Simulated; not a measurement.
# Charge state 0 of V_O (site 1) in LiLaO2 (P2_1/c), part 2 of 2

Aim: the structure, spin and electronic states of V_O (site 1) in LiLaO2 (P2_1/c) with charge 0. The model is a cell of 64 host atoms with 1 O taken out.

Plane-wave PAW DFT, PBEsol; relaxation and single points of a defect supercell.

So far: Set-up; Relaxation, PBEsol.

**3. Levels and charges at this geometry**

Level of this step: plane-wave PAW DFT, PBEsol; single point of a neutral defect supercell on the structure relaxed with PBEsol.

Defect states can disperse in a cell of this size, so the energy is taken again at a 2×2×2 shifted mesh, on the relaxed structure. This run also reports how far each state near the gap is spread.

The sampling is now a 2×2×2 shifted mesh.

Contents of q0.point/input.yaml:

```yaml
crystal:
  checkpoint: "../q0.relax.run"
  host: checkpoint
basis:
  ecutwfc: 420
  xc_grid: 2
hamiltonian:
  xc: pbesol
kpoints:
  mp_grid: { grid: [2, 2, 2], shift: [0.5, 0.5, 0.5] }
scf:
  occupations: { method: fermi_dirac, width: 0.01 }
  max_iter: 100
output:
  forces: true
  eigenvalues: true
  charged_corrections:
    epsilon: [4.5, 4.58, 4.51]
    static_epsilon: [[20.94, 0.0, 1.74], [0.0, 19.87, 0.0], [1.74, 0.0, 23.55]]
    defect_position: [0.416717, 0.315001, 0.528692]
  eigenstates: { localisation: true }
  populations: true
  band_densities: [{ bands: [v1, v1] }, { bands: [c1, c1] }]
  write_density: true
  write_potential: true
  volumetric_format: npy
checkpoint:
  read: "../q0.relax.run"
  write: "../q0.point.run"
  compress: false
  write_wavefunctions: false
  write_every: 100000
```

Started as:

```bash
$ dft run input.yaml --threads 4 --pin off --max-ram 7536MiB --backend cpu --events-out ev --progress --plain --runs-dir out
```

Numbers of over 12 decimals in the logs are rounded to 6 here.

Output:

```text
[...]
crystal.checkpoint: the structure is that of <dir>, a `relax` run, at its step 10: its result, under pbesol at a charge of 0 e; 63 atoms read, 0 with a starting moment; crystal.structure_sha256 for this input is
La: projections on atomic orbitals take those of the free atom [Kr 4d10] 4f0 5s2 5p6 5d1 6s2, of charge +0.00 (hamiltonian.pseudopotentials.projection_atoms); the dataset's partial waves leave at most 1.9e-5 of an orbital's norm unspanned inside its sphere
[...]
Crystal: 63 atoms, lattice volume = 819.245 Å³
Basis set: ecut = 420 eV, 16015 PW (Γ), exchange–correlation on 150×128×150 points (8 copies of the dense FFT grid, shifted against one another)
Bands: 268, of which v1, the nominal top of the filled ones, is band 205 counted from 1 (204 counted from 0)
Symmetry: 1 space group operations
[...]
k-points: 4 of 8 (time reversal used)
[...]
Stability of the state it starts from, as read at its close in the unpolarized treatment: not read negative (Ritz values of 1 − χ₀K, real part plus size of imaginary part, from 1.1 to 1.3, by its mixing steps under no symmetry)
[...]
iter 1 solved again at ethr=4.69e-7 eV; its pass at ethr=3.10e-3 eV (dr2=1.92e-3 eV) is discarded
[...]
SCF iter   7: F=-119311.920187 eV  HF=-119311.920187 eV  |F-HF|=6.40e-10  |Δ(HF+E_count)|=   2.69e-8  Δρ=7.75e-7  dr2=6.44e-9  ethr=2.44e-11  ⟨swp⟩=9.0  Hψ=5662  notcnv=0
SCF 1 converged in 7 iterations: F = -119311.920187 eV  dr2 = 6.44e-9
[...]
SCF converged after 7 iterations
Free energy (F): -119311.920187 eV
[...]
Internal energy: -119311.920187 eV  (E = F + TS)
E sigma→0 (E₀):  -119311.920187 eV
Fermi energy:    11.805911 eV
[...]
--- Forces (eV/Å), atoms counted from 1 ---
  atom   1  Li    -0.00302614    -0.01399470     0.00099255
  atom   2  Li     0.00072008     0.00375700    -0.00189012
  [... 4 atoms left out ...]
  atom   7  Li     0.00686543     0.00136403     0.00277960
  [... 4 atoms left out ...]
  atom  12  Li     0.00370845    -0.00409943     0.00203149
  [... 4 atoms left out ...]
  atom  17  La     0.01767919    -0.02472906    -0.00841950
  [... 5 atoms left out ...]
  atom  23  La    -0.00783750     0.02348219     0.00044156
  [... 1 atom left out ...]
  atom  25  La     0.00317153     0.00347688    -0.02081034
  [... 7 atoms left out ...]
  atom  33  O      0.00112570     0.00626463     0.00380963
  [... 6 atoms left out ...]
  atom  40  O     -0.00988702     0.01109779    -0.00411869
  [... 1 atom left out ...]
  atom  42  O      0.00218565    -0.00681838     0.01578792
  [... 6 atoms left out ...]
  atom  49  O     -0.02118778     0.01085329    -0.00012922
  [... 14 atoms left out ...]
  max |Σ_I F_I| component: 1.18e-5 eV/Å
--- Band table (eV) ---
[...]
[... further k-points left out ...]
--- Löwdin populations: 63 sites ---
  site symbol       q [e]
     0     Li      2.4042
     1     Li      2.2591
  [... 4 atoms left out ...]
     6     Li      2.3255
  [... 4 atoms left out ...]
    11     Li      2.2901
  [... 4 atoms left out ...]
    16     La     10.3565
  [... 5 atoms left out ...]
    22     La     10.3664
  [... 1 atom left out ...]
    24     La     10.3648
  [... 7 atoms left out ...]
    32      O      6.6556
  [... 6 atoms left out ...]
    39      O      6.6655
  [... 1 atom left out ...]
    41      O      6.6417
  [... 6 atoms left out ...]
    48      O      6.7262
  [... 14 atoms left out ...]
  spilling = 0.004619 (of n_electrons = 410.000000)
--- Band densities, each state counted as filled ---
  window                                       electrons  max residual (eV)  cut levels
  bands: [v1, v1]                               2.000000             2.0e-9           0
  bands: [c1, c1]                               2.000000             4.6e-4           0
```

Elapsed: 72 s, on 4 threads of Arm Neoverse V2, shared host; peak memory 4.2 GiB; 4.7 min of CPU time.

Under PBEsol at a 2×2×2 shifted mesh the largest force component on this structure is 0.02 eV/Å.

From eigenstates.tsv, first k-point; energies on the run's zero. The participation number counts the atoms that a state is spread over, of 63; bands count from 0.

| spin | band | energy (eV) | occupation | participation | largest share on | share |
| --- | --- | --- | --- | --- | --- | --- |
| both | 199 | 8.242 | 2.00 | 30.7 | O61 | 0.07 |
| both | 200 | 8.276 | 2.00 | 30.5 | O43 | 0.06 |
| both | 201 | 8.279 | 2.00 | 29.7 | O48 | 0.07 |
| both | 202 | 8.390 | 2.00 | 29.3 | O60 | 0.07 |
| both | 203 | 8.431 | 2.00 | 30.8 | O61 | 0.06 |
| both | 204 | 11.396 | 2.00 | 9.0 | Li1 | 0.24 |
| both | 205 | 12.274 | 0.00 | 24.3 | La23 | 0.12 |
| both | 206 | 12.584 | 0.00 | 40.5 | La24 | 0.06 |
| both | 207 | 12.615 | 0.00 | 37.7 | La32 | 0.06 |
| both | 208 | 12.637 | 0.00 | 40.4 | La28 | 0.06 |
| both | 209 | 12.731 | 0.00 | 35.5 | La25 | 0.06 |

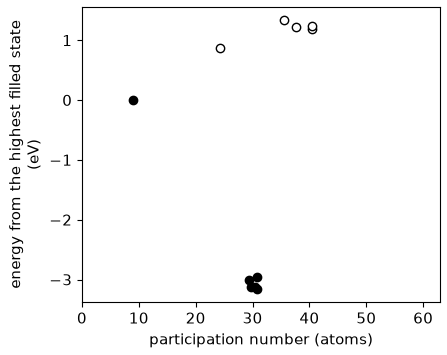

States next to the filling edge at the first k-point: energy against spread. Filled marks are occupied, open marks empty.

Under PBEsol at the first k-point of a 2×2×2 shifted mesh, the highest filled state is spread over 9 of 63 atoms, and the lowest empty one, 0.88 eV above it, is spread over 24 of 63 atoms.

Valence electrons by atom (Löwdin), nearest atoms first, with the excess over far atoms of the same element, which can also hold differences between inequivalent host sites (the log counts sites from 0):

| atom | distance from the centre (Å) | electrons | excess |
| --- | --- | --- | --- |
| Li1 | 1.99 | 2.404 | 0.146 |
| Li7 | 2.07 | 2.326 | 0.067 |
| La23 | 2.50 | 10.366 | 0.123 |
| La25 | 2.52 | 10.365 | 0.121 |
| La17 | 2.59 | 10.356 | 0.113 |
| Li12 | 2.79 | 2.290 | 0.032 |
| O40 | 2.99 | 6.666 | -0.033 |
| O49 | 3.07 | 6.726 | 0.028 |

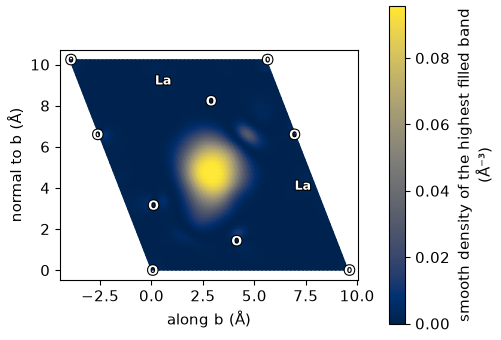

Smooth density of the highest filled band in the bc plane at fractional x = 0.417, through the centre, with atoms of La and O within 0.45 Å of it.

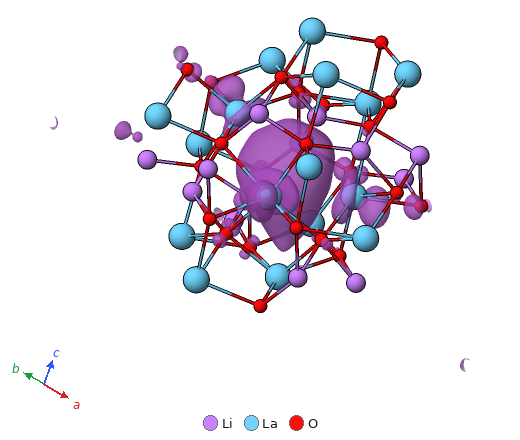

Surface of smooth density of the highest filled band = 0.013 Å⁻³, which holds about 70 % of the integral of its size. Atoms within 5.5 Å of the centre are drawn.

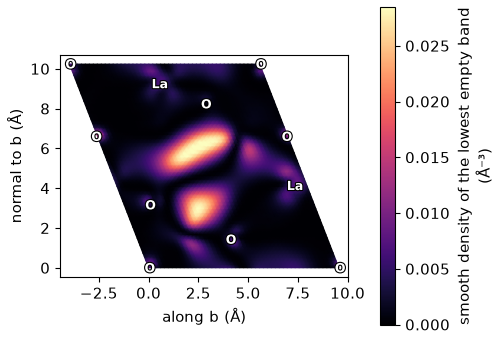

Smooth density of the lowest empty band in the bc plane at fractional x = 0.417, through the centre, with atoms of La and O within 0.45 Å of it.

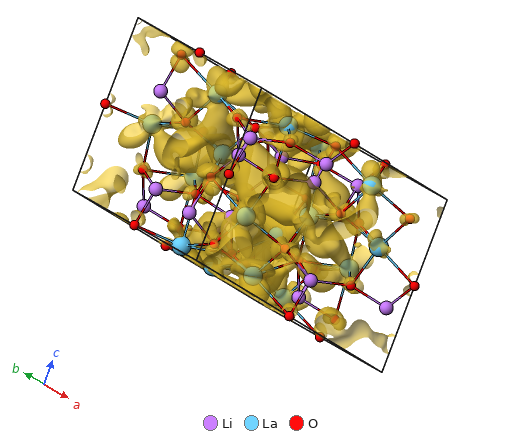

Surface of smooth density of the lowest empty band = 0.0033 Å⁻³, which holds about 70 % of the integral of its size. Bonds to atoms that aren't drawn are left out.

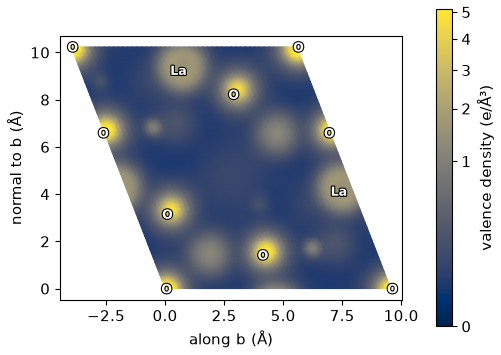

Valence density in the bc plane at fractional x = 0.417, through the centre, with atoms of La and O within 0.45 Å of it. It is the smooth field of the valence electrons, not physical close to the nuclei. The colour scale is stretched toward low values.

From the caveats of place-levels on the PBEsol run of this state at a 2×2×2 shifted mesh, each cut to its opening words:

- charge 0: its displacements don't fall off away from the defect: farther atoms stand 0.053 Å off the host's places

**4. Summary of results**

- charge: 0
- total moment: none, the run has no spin polarisation
- energy gained in the first finished relaxation of this state as set up: 0.81 eV, from the randomly displaced start
- largest displacement from the ideal sites: 0.10 Å
- atoms nearest to the centre: Li 1.99, Li 2.07, La 2.50, La 2.52, La 2.59, Li 2.79 Å
- highest filled state at the first k-point: spread over 9 of 63 atoms
- lowest empty state at the first k-point: 0.88 eV above it, spread over 24 of 63 atoms

**Reading.** At charge 0 the cell relaxes by 0.81 eV from its start (a figure that depends in part on that start) in its first finished relaxation; after the last one (PBEsol) atoms stand up to 0.10 Å from the ideal sites; at the first k-point the highest filled state is spread over 9 of 63 atoms and the lowest empty one lies 0.88 eV above it. place-levels (PBEsol) holds charge 0 at 0 μB (lowest) and 2 μB (0.39 eV over the lowest), and puts (+1/0) at 2.95 eV and (0/−1) at 3.62 eV above the valence top, with a gap of 3.74 eV. The energy fell by 0.807 eV from the randomly displaced start; against the sites as typed, La23 ends farthest off, by 0.10 Å, once the mean shift is taken out. Keep in mind: PBEsol makes the gap too small and tends to spread out bound carriers; spin–orbit coupling, which can matter with heavy atoms, is left out.

[Logs are printed without paths, hosts, clocks, repeated set-up lines and the standing remarks that a program may print on its own settings, such as how far it seeks lower states.]

[Hosts, paths, dates, database ids (printed as entryN), source tags and the programs' standing remarks are cut or masked in the printed files.]

[A defect's name tells the site on which it was built; relaxed atoms can leave that site.]

[For some hosts the program warned that the k-mesh of the response run may be too coarse for force constants and the static dielectric constant; such warnings are not shown here.]
